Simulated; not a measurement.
# MnCuPt₆: which moments are parallel?

MnCuPt₆ in the cubic space group Fm3̄m. Collinear spins, PBEsol. Arrows show the moments; their direction in space is only a way to draw them. Other atoms are drawn small. Thin lines mark a cell that repeats in the calculation.

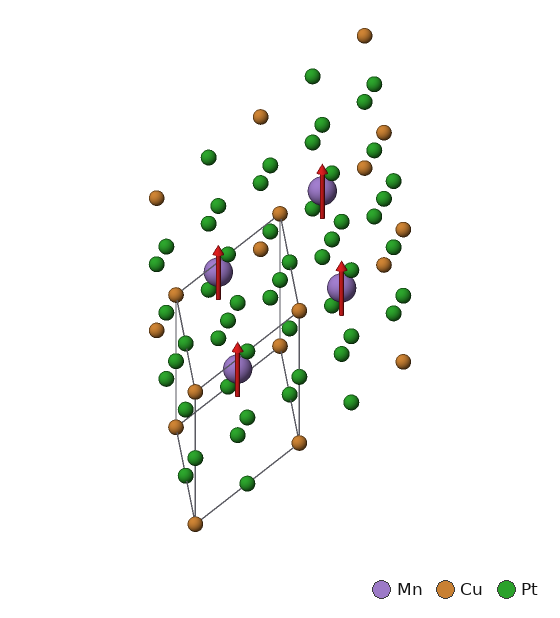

The Mn atoms carry 3.68 μB each, as the program attributes them to the atoms. The cell that ran holds one such atom, so the moments of all Mn atoms are parallel by construction. One run doesn't tell whether another order has a lower energy.

Run time: 15 s on 4 threads of Arm Neoverse V2, shared host (SCF, PBEsol, spin-polarised, MnCuPt6, 8 atoms, k-mesh 8×8×8, cutoff 420 eV).
